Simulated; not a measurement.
## Molecular dynamics of In₂N₂H₈ (part 1 of 2)

- system: In₂N₂H₈, SMILES [NH2+]1[InH2-][NH2+][InH2-]1
- method: RKS r2SCAN/def2-SVP

The geometry comes from this level: PBE0-D4/def2-TZVP. Figures and captions count atoms from 1; the log counts them from 0 in places.

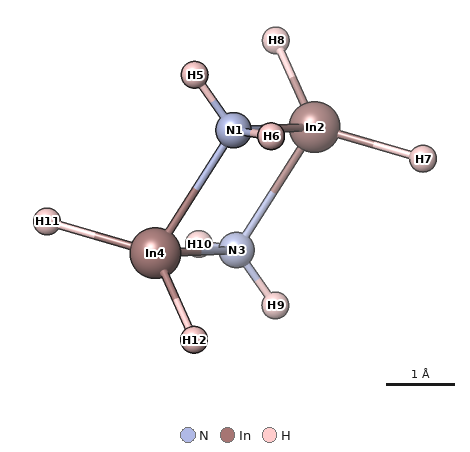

Figure 1. The input geometry (ball-and-stick view, seen at a tilt; atoms are numbered from 1 in the order of the input). Sticks mark near contacts.

**Input file**
```yaml
crystal:
  periodic: [false, false, false]
  atoms:
    - {symbol: N, position_ang: [-0.965205, 0.394779, -1.042654]}
    - {symbol: In, position_ang: [1.252324, 0.340969, -1.030197]}
    - {symbol: N, position_ang: [0.965225, -0.394296, 1.042821]}
    - {symbol: In, position_ang: [-1.252314, -0.341016, 1.030173]}
    - {symbol: H, position_ang: [-1.379668, -0.206317, -1.745452]}
    - {symbol: H, position_ang: [-1.345936, 1.320854, -1.198955]}
    - {symbol: H, position_ang: [1.832499, 1.959005, -0.955042]}
    - {symbol: H, position_ang: [1.766560, -0.979629, -2.005923]}
    - {symbol: H, position_ang: [1.379731, 0.206726, 1.745643]}
    - {symbol: H, position_ang: [1.345913, -1.320411, 1.199053]}
    - {symbol: H, position_ang: [-1.831612, -1.959372, 0.954067]}
    - {symbol: H, position_ang: [-1.767517, 0.978728, 2.006457]}
basis:
  gaussian: {orbitals: def2-SVP}
hamiltonian: {xc: {name: r2SCAN}}
md: {timestep: 0.5 fs, n_steps: 30, ensemble: nvt_nose_hoover, temperature: 300, initial_velocities: maxwell_boltzmann, seed: 784}
```

Run as:
```bash
dft run in.yaml --threads 4 --pin off --events-out ev --progress --plain --max-ram 11315MiB
```

**Log**
```
Functional definition: r2SCAN
  name "r2SCAN"
  cite "Furness, Kaplan, Ning, Perdew & Sun, J. Phys. Chem. Lett. 11, 8208 (2020) doi:10.1021/acs.jpclett.0c02405"
  cite "Furness, Kaplan, Ning, Perdew & Sun, J. Phys. Chem. Lett. 11, 9248 (2020) doi:10.1021/acs.jpclett.0c03077"
  parent r2scan
  parameter k0 = 0.174
  parameter k1 = 0.065
  parameter a1 = 4.9479
  exchange = r2scan_x(k0 = k0, k1 = k1, a1 = a1)
  correlation = r2scan_c
1440 factors; their error is unknown
mean field evaluation 1: about -13445.5420 eV, gradient 8.0e1 eV
mean field evaluation 2: about -13401.4958 eV, gradient 1.5e2 eV
mean field evaluation 4: about -13458.6156 eV, gradient 5.7e0 eV
mean field evaluation 8: about -13458.6872 eV, gradient 2.9e-2 eV
mean field -13458.68724834 eV, -494.5976337506 hartree, gradient 7.3e-6 eV, S^2 0.000000; 0 other end points of the search recorded, 0 dependent functions left out
the calculation of the forces begins
reference -13458.68726866 eV, -494.5976344975 hartree; 32, 32 occupied and 88, 88 virtual orbitals, 1440 factors
md step     0: t =     0.00 fs  T =   300.0 K  F+E_penalty+E_count = -13458.68724834 eV  E_kin = 0.387780 eV  conserved = -13458.29946834 eV  (25 SCF iters)
these checks for a lower state are left out or cut short: starts, cluster_reference, orbital_swaps, neighbouring_geometries, increment
1440 factors; their error is unknown
mean field evaluation 16: about -13458.6907 eV, gradient 1.6e0 eV
mean field -13458.66641272 eV, -494.5968680555 hartree, gradient 2.4e-5 eV, S^2 0.000000; 0 other end points of the search recorded, 0 dependent functions left out
the calculation of the forces begins
reference -13458.66643308 eV, -494.5968688041 hartree; 32, 32 occupied and 88, 88 virtual orbitals, 1440 factors
md step     1: t =     0.50 fs  T =   284.2 K  F+E_penalty+E_count = -13458.66641272 eV  E_kin = 0.367381 eV  conserved = -13458.29903210 eV  (28 SCF iters)
[... from here on the SCF iterations and repeated set-up lines of each step are left out, up to the last step ...]
md step     2: t =     1.00 fs  T =   257.3 K  F+E_penalty+E_count = -13458.63073564 eV  E_kin = 0.332600 eV  conserved = -13458.29813670 eV  (28 SCF iters)
md step     3: t =     1.50 fs  T =   229.7 K  F+E_penalty+E_count = -13458.59411338 eV  E_kin = 0.296860 eV  conserved = -13458.29725750 eV  (28 SCF iters)
md step     4: t =     2.00 fs  T =   211.2 K  F+E_penalty+E_count = -13458.56997681 eV  E_kin = 0.273057 eV  conserved = -13458.29692997 eV  (30 SCF iters)
md step     5: t =     2.50 fs  T =   205.9 K  F+E_penalty+E_count = -13458.56339805 eV  E_kin = 0.266108 eV  conserved = -13458.29731025 eV  (30 SCF iters)
md step     6: t =     3.00 fs  T =   209.5 K  F+E_penalty+E_count = -13458.56876477 eV  E_kin = 0.270746 eV  conserved = -13458.29805262 eV  (30 SCF iters)
md step     7: t =     3.50 fs  T =   213.6 K  F+E_penalty+E_count = -13458.57475332 eV  E_kin = 0.276158 eV  conserved = -13458.29864811 eV  (30 SCF iters)
md step     8: t =     4.00 fs  T =   211.3 K  F+E_penalty+E_count = -13458.57188561 eV  E_kin = 0.273146 eV  conserved = -13458.29881513 eV  (30 SCF iters)
md step     9: t =     4.50 fs  T =   200.0 K  F+E_penalty+E_count = -13458.55701522 eV  E_kin = 0.258533 eV  conserved = -13458.29858267 eV  (30 SCF iters)
md step    10: t =     5.00 fs  T =   182.0 K  F+E_penalty+E_count = -13458.53323455 eV  E_kin = 0.235225 eV  conserved = -13458.29813793 eV  (30 SCF iters)
md step    11: t =     5.50 fs  T =   162.2 K  F+E_penalty+E_count = -13458.50718807 eV  E_kin = 0.209675 eV  conserved = -13458.29767122 eV  (30 SCF iters)
md step    12: t =     6.00 fs  T =   146.2 K  F+E_penalty+E_count = -13458.48609772 eV  E_kin = 0.188969 eV  conserved = -13458.29731784 eV  (31 SCF iters)
md step    13: t =     6.50 fs  T =   138.2 K  F+E_penalty+E_count = -13458.47551559 eV  E_kin = 0.178574 eV  conserved = -13458.29716444 eV  (29 SCF iters)
md step    14: t =     7.00 fs  T =   139.9 K  F+E_penalty+E_count = -13458.47782426 eV  E_kin = 0.180816 eV  conserved = -13458.29726773 eV  (29 SCF iters)
md step    15: t =     7.50 fs  T =   150.1 K  F+E_penalty+E_count = -13458.49131263 eV  E_kin = 0.193975 eV  conserved = -13458.29764202 eV  (29 SCF iters)
md step    16: t =     8.00 fs  T =   164.1 K  F+E_penalty+E_count = -13458.51001882 eV  E_kin = 0.212150 eV  conserved = -13458.29822606 eV  (30 SCF iters)
md step    17: t =     8.50 fs  T =   175.1 K  F+E_penalty+E_count = -13458.52482531 eV  E_kin = 0.226389 eV  conserved = -13458.29885495 eV  (28 SCF iters)
md step    18: t =     9.00 fs  T =   175.9 K  F+E_penalty+E_count = -13458.52615864 eV  E_kin = 0.227370 eV  conserved = -13458.29927665 eV  (30 SCF iters)
md step    19: t =     9.50 fs  T =   161.9 K  F+E_penalty+E_count = -13458.50796514 eV  E_kin = 0.209293 eV  conserved = -13458.29923095 eV  (30 SCF iters)
md step    20: t =    10.00 fs  T =   134.3 K  F+E_penalty+E_count = -13458.47160464 eV  E_kin = 0.173621 eV  conserved = -13458.29860863 eV  (30 SCF iters)
md step    21: t =    10.50 fs  T =   100.8 K  F+E_penalty+E_count = -13458.42722536 eV  E_kin = 0.130287 eV  conserved = -13458.29762102 eV  (30 SCF iters)
md step    22: t =    11.00 fs  T =    72.9 K  F+E_penalty+E_count = -13458.39024506 eV  E_kin = 0.094178 eV  conserved = -13458.29679489 eV  (30 SCF iters)
md step    23: t =    11.50 fs  T =    59.9 K  F+E_penalty+E_count = -13458.37333419 eV  E_kin = 0.077460 eV  conserved = -13458.29664118 eV  (31 SCF iters)
md step    24: t =    12.00 fs  T =    63.8 K  F+E_penalty+E_count = -13458.37887555 eV  E_kin = 0.082458 eV  conserved = -13458.29722288 eV  (30 SCF iters)
md step    25: t =    12.50 fs  T =    78.0 K  F+E_penalty+E_count = -13458.39802488 eV  E_kin = 0.100774 eV  conserved = -13458.29810454 eV  (30 SCF iters)
md step    26: t =    13.00 fs  T =    92.2 K  F+E_penalty+E_count = -13458.41707345 eV  E_kin = 0.119242 eV  conserved = -13458.29874792 eV  (30 SCF iters)
md step    27: t =    13.50 fs  T =    98.8 K  F+E_penalty+E_count = -13458.42554760 eV  E_kin = 0.127645 eV  conserved = -13458.29889265 eV  (30 SCF iters)
md step    28: t =    14.00 fs  T =    95.1 K  F+E_penalty+E_count = -13458.42047694 eV  E_kin = 0.122950 eV  conserved = -13458.29859621 eV  (30 SCF iters)
md step    29: t =    14.50 fs  T =    84.3 K  F+E_penalty+E_count = -13458.40587536 eV  E_kin = 0.108954 eV  conserved = -13458.29806805 eV  (30 SCF iters)
these checks for a lower state are left out or cut short: starts, cluster_reference, orbital_swaps, neighbouring_geometries, increment
1440 factors; their error is unknown
mean field -13458.38967541 eV, -494.5866981471 hartree, gradient 1.7e-5 eV, S^2 0.000000; 0 other end points of the search recorded, 0 dependent functions left out
the calculation of the forces begins
reference -13458.38969573 eV, -494.5866988940 hartree; 32, 32 occupied and 88, 88 virtual orbitals, 1440 factors
1440 factors; their error is unknown
mean field evaluation 256: about -13458.3897 eV, gradient 3.1e-2 eV
mean field -13458.38967541 eV, -494.5866981471 hartree, gradient 1.6e-5 eV, S^2 0.000000; 1 other end points of the search recorded, 0 dependent functions left out
the calculation of the forces begins
reference -13458.38969573 eV, -494.5866988940 hartree; 32, 32 occupied and 88, 88 virtual orbitals, 1440 factors
md step    30: t =    15.00 fs  T =    72.2 K  F+E_penalty+E_count = -13458.38967541 eV  E_kin = 0.093373 eV  conserved = -13458.29752050 eV  (27 SCF iters)
```

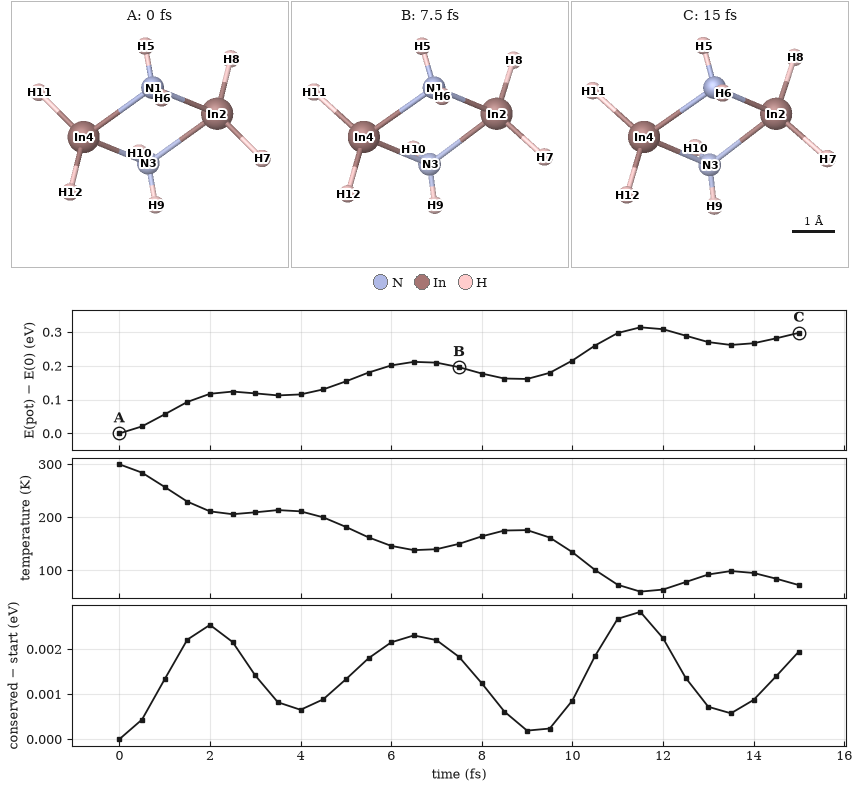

Figure 2. Frames of the molecular dynamics (ball-and-stick, seen at a tilt) above the curves, on which the letters mark them. The trajectory kept here has 31 frames over 15 fs. The temperature starts at 300 K, ranges from 60 to 300 K and averages 111 K over the second half. The potential energy ends 0.298 eV above its first value. The conserved quantity stays within 0.0028 eV. After an unweighted best fit of the last frame on the first, the root-mean-square displacement is 0.13 Å, and H11 has moved furthest (0.25 Å).

```
Total energy: -13458.38969573 eV, -494.5866988940 hartree
Atom 0 at    -0.901101     0.386851    -1.059749 Å, force    -1.718615    -0.362656    -0.792776 eV/Å
Atom 1 at     1.229903     0.339780    -1.019970 Å, force     1.825483     0.246061    -0.770768 eV/Å
Atom 2 at     1.008721    -0.367948     1.056963 Å, force    -0.305504    -2.566723    -0.050663 eV/Å
Atom 3 at    -1.242783    -0.339179     1.020806 Å, force    -0.335923     0.280965     0.556387 eV/Å
Atom 4 at    -1.356372    -0.296043    -1.708323 Å, force     0.545300     0.502408     0.481625 eV/Å
Atom 5 at    -1.360669     1.275903    -1.308579 Å, force     0.279782    -0.161803     0.247525 eV/Å
Atom 6 at     1.969507     1.966338    -1.005223 Å, force    -0.345165    -0.496629     0.030946 eV/Å
Atom 7 at     1.849402    -0.984653    -2.077101 Å, force    -0.327613     0.443183     0.479934 eV/Å
Atom 8 at     1.496872     0.061689     1.835891 Å, force     0.051115     0.294962     0.193429 eV/Å
Atom 9 at     1.226035    -1.414249     1.144607 Å, force    -0.048435     1.738595    -0.167432 eV/Å
Atom 10 at    -2.117925    -1.846364     0.933176 Å, force     0.343357     0.029135    -0.082483 eV/Å
Atom 11 at    -1.733759     0.907103     2.128570 Å, force     0.036217     0.052501    -0.125724 eV/Å
Dipole moment:    -0.127600    -0.094547     0.023400 e Å
```

**Trajectory as extended XYZ (Å, eV, eV/Å), 31 frames, from step=0 to step=30**
```
12
Properties=species:S:1:pos:R:3:forces:R:3 step=0 time_fs=0.0 energy=-13458.68725 temperature=300.0
N    -0.9652    0.3948   -1.0427    0.1896  -0.0778   0.2047
In    1.2523    0.3410   -1.0302    0.1676   0.0452  -0.1381
N     0.9652   -0.3943    1.0428   -0.1896   0.0772  -0.2049
In   -1.2523   -0.3410    1.0302   -0.1677  -0.0461   0.1378
H    -1.3797   -0.2063   -1.7455   -0.1811  -0.2071  -0.2886
H    -1.3459    1.3209   -1.1990   -0.1688   0.3505  -0.0891
H     1.8325    1.9590   -0.9550    0.0186   0.0612   0.0060
H     1.7666   -0.9796   -2.0059    0.0161  -0.0514  -0.0343
H     1.3797    0.2067    1.7456    0.1811   0.2074   0.2888
H     1.3459   -1.3204    1.1991    0.1687  -0.3501   0.0892
H    -1.8316   -1.9594    0.9541   -0.0186  -0.0609  -0.0058
H    -1.7675    0.9787    2.0065   -0.0161   0.0518   0.0345
12
Properties=species:S:1:pos:R:3:forces:R:3 step=1 time_fs=0.5 energy=-13458.66641 temperature=284.2
N    -0.9622    0.3946   -1.0439    0.3125   0.0458   0.4616
In    1.2514    0.3409   -1.0298    0.1382   0.0539  -0.0788
N     0.9675   -0.3937    1.0425   -0.3690   0.9806  -0.0626
In   -1.2519   -0.3410    1.0298   -0.1426   0.0252   0.1491
H    -1.3755   -0.2111   -1.7337   -0.3145  -0.3634  -0.5184
H    -1.3435    1.3194   -1.1989   -0.1985   0.3785  -0.1159
H     1.8354    1.9470   -0.9588    0.0504   0.1831   0.0191
H     1.7670   -0.9666   -2.0012    0.0529  -0.1770  -0.1156
H     1.3885    0.2047    1.7549    0.0237   0.0061   0.0346
H     1.3271   -1.3106    1.1961    0.4837  -1.0891   0.2056
H    -1.8448   -1.9507    0.9555   -0.0181  -0.1085  -0.0142
H    -1.7664    0.9743    2.0116   -0.0188   0.0648   0.0355
12
Properties=species:S:1:pos:R:3:forces:R:3 step=2 time_fs=1.0 energy=-13458.63074 temperature=257.3
N    -0.9592    0.3944   -1.0450    0.3865   0.1698   0.6532
In    1.2505    0.3408   -1.0295    0.1086   0.0630  -0.0191
N     0.9696   -0.3929    1.0422   -0.4984   1.7929   0.0840
In   -1.2516   -0.3411    1.0293   -0.1206   0.0942   0.1624
H    -1.3720   -0.2167   -1.7232   -0.4166  -0.4749  -0.6899
H    -1.3416    1.3188   -1.1991   -0.2108   0.3614  -0.1358
H     1.8385    1.9354   -0.9624    0.0829   0.3040   0.0318
H     1.7675   -0.9541   -1.9968    0.0907  -0.3025  -0.1977
H     1.3974    0.2026    1.7642   -0.1280  -0.1862  -0.2113
H     1.3094   -1.3034    1.1937    0.7438  -1.7456   0.3093
H    -1.8581   -1.9423    0.9569   -0.0171  -0.1522  -0.0223
H    -1.7653    0.9700    2.0169   -0.0209   0.0760   0.0354
12
Properties=species:S:1:pos:R:3:forces:R:3 step=3 time_fs=1.5 energy=-13458.59411 temperature=229.7
N    -0.9561    0.3943   -1.0460    0.3963   0.2679   0.7565
In    1.2496    0.3407   -1.0291    0.0818   0.0724   0.0378
N     0.9717   -0.3918    1.0419   -0.5475   2.3540   0.2316
In   -1.2512   -0.3411    1.0289   -0.1027   0.1591   0.1777
H    -1.3696   -0.2235   -1.7143   -0.4717  -0.5171  -0.7799
H    -1.3402    1.3191   -1.1997   -0.2061   0.3008  -0.1490
H     1.8417    1.9246   -0.9660    0.1148   0.4196   0.0436
H     1.7683   -0.9422   -1.9929    0.1278  -0.4232  -0.2773
H     1.4059    0.2001    1.7730   -0.2586  -0.3486  -0.4226
H     1.2935   -1.3004    1.1921    0.9033  -2.1797   0.3775
H    -1.8714   -1.9343    0.9582   -0.0150  -0.1904  -0.0301
H    -1.7642    0.9658    2.0222   -0.0224   0.0852   0.0343
12
Properties=species:S:1:pos:R:3:forces:R:3 step=4 time_fs=2.0 energy=-13458.56998 temperature=211.2
N    -0.9529    0.3942   -1.0469    0.3355   0.3187   0.7620
In    1.2487    0.3407   -1.0287    0.0615   0.0819   0.0883
N     0.9737   -0.3903    1.0416   -0.5011   2.5394   0.3801
In   -1.2509   -0.3411    1.0285   -0.0896   0.2186   0.1952
H    -1.3682   -0.2315   -1.7073   -0.4709  -0.4764  -0.7783
H    -1.3393    1.3201   -1.2006   -0.1865   0.2044  -0.1560
H     1.8452    1.9147   -0.9695    0.1443   0.5253   0.0543
H     1.7694   -0.9314   -1.9896    0.1623  -0.5341  -0.3509
H     1.4139    0.1968    1.7808   -0.3573  -0.4672  -0.5811
H     1.2798   -1.3026    1.1913    0.9363  -2.2805   0.3921
H    -1.8848   -1.9267    0.9594   -0.0113  -0.2222  -0.0374
H    -1.7632    0.9619    2.0276   -0.0232   0.0921   0.0318
12
Properties=species:S:1:pos:R:3:forces:R:3 step=5 time_fs=2.5 energy=-13458.56340 temperature=205.9
N    -0.9497    0.3941   -1.0476    0.2091   0.3118   0.6768
In    1.2479    0.3406   -1.0283    0.0510   0.0909   0.1291
N     0.9756   -0.3884    1.0414   -0.3728   2.3113   0.5234
In   -1.2505   -0.3412    1.0281   -0.0815   0.2714   0.2147
H    -1.3680   -0.2407   -1.7022   -0.4150  -0.3538  -0.6911
H    -1.3388    1.3216   -1.2019   -0.1560   0.0839  -0.1579
H     1.8491    1.9062   -0.9729    0.1699   0.6162   0.0635
H     1.7708   -0.9218   -1.9872    0.1922  -0.6300  -0.4146
H     1.4209    0.1923    1.7872   -0.4180  -0.5347  -0.6761
H     1.2683   -1.3102    1.1914    0.8501  -2.0173   0.3482
H    -1.8981   -1.9196    0.9606   -0.0056  -0.2465  -0.0442
H    -1.7623    0.9582    2.0331   -0.0233   0.0968   0.0281
12
Properties=species:S:1:pos:R:3:forces:R:3 step=6 time_fs=3.0 energy=-13458.56876 temperature=209.5
N    -0.9465    0.3942   -1.0483    0.0321   0.2494   0.5222
In    1.2470    0.3405   -1.0280    0.0538   0.0991   0.1570
N     0.9775   -0.3861    1.0413   -0.2032   1.7336   0.6455
In   -1.2501   -0.3412    1.0277   -0.0785   0.3166   0.2359
H    -1.3688   -0.2507   -1.6987   -0.3141  -0.1655  -0.5381
H    -1.3387    1.3233   -1.2036   -0.1191  -0.0468  -0.1556
H     1.8533    1.8991   -0.9761    0.1897   0.6878   0.0710
H     1.7728   -0.9138   -1.9858    0.2155  -0.7060  -0.4646
H     1.4270    0.1866    1.7920   -0.4377  -0.5483  -0.7024
H     1.2589   -1.3227    1.1924    0.6818  -1.4561   0.2567
H    -1.9115   -1.9132    0.9617    0.0025  -0.2627  -0.0505
H    -1.7614    0.9547    2.0387   -0.0226   0.0991   0.0228
12
Properties=species:S:1:pos:R:3:forces:R:3 step=7 time_fs=3.5 energy=-13458.57475 temperature=213.6
N    -0.9432    0.3942   -1.0488   -0.1743   0.1438   0.3276
In    1.2461    0.3405   -1.0276    0.0727   0.1059   0.1696
N     0.9793   -0.3835    1.0413   -0.0420   0.9362   0.7247
In   -1.2498   -0.3412    1.0274   -0.0804   0.3534   0.2586
H    -1.3704   -0.2611   -1.6966   -0.1844   0.0622  -0.3473
H    -1.3388    1.3249   -1.2056   -0.0806  -0.1739  -0.1505
H     1.8581    1.8936   -0.9792    0.2021   0.7365   0.0767
H     1.7752   -0.9074   -1.9854    0.2302  -0.7580  -0.4977
H     1.4320    0.1795    1.7951   -0.4160  -0.5093  -0.6597
H     1.2511   -1.3386    1.1941    0.4804  -0.7254   0.1383
H    -1.9249   -1.9073    0.9626    0.0134  -0.2704  -0.0563
H    -1.7605    0.9515    2.0443   -0.0210   0.0989   0.0161
12
Properties=species:S:1:pos:R:3:forces:R:3 step=8 time_fs=4.0 energy=-13458.57189 temperature=211.3
N    -0.9400    0.3943   -1.0493   -0.3875   0.0124   0.1231
In    1.2452    0.3404   -1.0272    0.1095   0.1112   0.1653
N     0.9811   -0.3807    1.0414    0.0708   0.0596   0.7423
In   -1.2494   -0.3412    1.0270   -0.0866   0.3819   0.2822
H    -1.3724   -0.2713   -1.6952   -0.0441   0.2998  -0.1478
H    -1.3392    1.3261   -1.2080   -0.0446  -0.2850  -0.1437
H     1.8633    1.8899   -0.9820    0.2058   0.7595   0.0806
H     1.7782   -0.9029   -1.9863    0.2352  -0.7833  -0.5116
H     1.4360    0.1713    1.7967   -0.3549  -0.4216  -0.5513
H     1.2444   -1.3563    1.1960    0.2876   0.0386   0.0146
H    -1.9382   -1.9022    0.9634    0.0273  -0.2696  -0.0615
H    -1.7597    0.9485    2.0499   -0.0185   0.0965   0.0078
12
Properties=species:S:1:pos:R:3:forces:R:3 step=9 time_fs=4.5 energy=-13458.55702 temperature=200.0
N    -0.9368    0.3944   -1.0498   -0.5873  -0.1275  -0.0656
In    1.2443    0.3403   -1.0268    0.1651   0.1150   0.1438
N     0.9829   -0.3779    1.0416    0.1144  -0.7857   0.6897
In   -1.2491   -0.3412    1.0266   -0.0969   0.4024   0.3066
H    -1.3744   -0.2809   -1.6942    0.0904   0.5202   0.0359
H    -1.3397    1.3266   -1.2108   -0.0148  -0.3704  -0.1362
H     1.8690    1.8880   -0.9847    0.2002   0.7557   0.0827
H     1.7818   -0.9002   -1.9884    0.2295  -0.7806  -0.5052
H     1.4392    0.1620    1.7969   -0.2587  -0.2925  -0.3850
H     1.2384   -1.3739    1.1980    0.1287   0.7324  -0.0986
H    -1.9515   -1.8976    0.9641    0.0443  -0.2606  -0.0661
H    -1.7590    0.9458    2.0556   -0.0150   0.0917  -0.0020
```

Run time: the run behind this (12 atoms in its input) took 96 s (wall time) on 4 threads of Arm Neoverse V1. The host was shared with other jobs. The program was a development build.
